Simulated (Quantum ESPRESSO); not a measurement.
# Infrared lines of KZnF₃

KZnF₃ (space group Pm3̄m, No. 221), a = 4.120 Å. Zone-centre modes computed with PBE in Quantum ESPRESSO, at the computed lattice constants. Each line is drawn with a width of 12 cm⁻¹, chosen for the plot; the lines are those of transverse modes, and the longitudinal ones of polar modes lie higher.

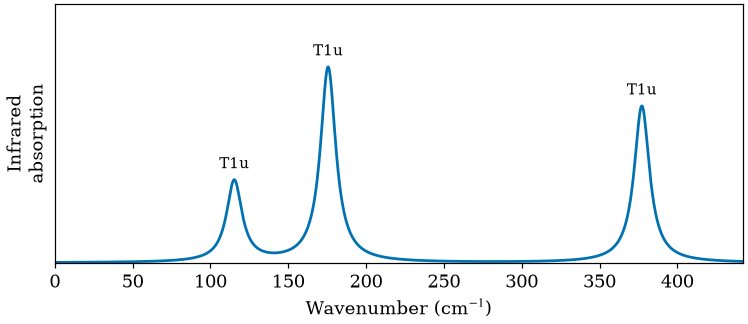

**At which wavenumber is the strongest infrared line?** 175.6 cm⁻¹.

**How many lines does the infrared spectrum show, counting those above 3 % of the strongest?** Three, although there are 12 optical modes at the zone centre.

| frequency (cm⁻¹) | modes | symmetry | infrared (strongest = 100) |
| --- | --- | --- | --- |
| 115.3 | 3 | T1u | 42 |
| 145.3 | 3 | T2u | 0 |
| 175.6 | 3 | T1u | 100 |
| 377.2 | 3 | T1u | 80 |

Wall times in the study that this comes from, which may hold more runs than are used here (PBE, KZnF3, 5 atoms, k-mesh 6×6×6, cutoff 84 Ry), on shared hosts:

| program | run | hardware | wall time |
| --- | --- | --- | --- |
| Quantum ESPRESSO's pw.x | SCF | 8 MPI ranks of Arm Neoverse V2 | 11 s |
| Quantum ESPRESSO's ph.x | phonons by linear response | 8 MPI ranks of Arm Neoverse V2 | 8.5 min |
| Quantum ESPRESSO's dynmat.x | zone-centre modes, IR and Raman | 1 thread of Arm Neoverse V2 | 0.47 s |

Each time is that of one step. Some steps read the files of earlier runs, which need not all be listed here.

[This study's Quantum ESPRESSO runs used version 7.5.]
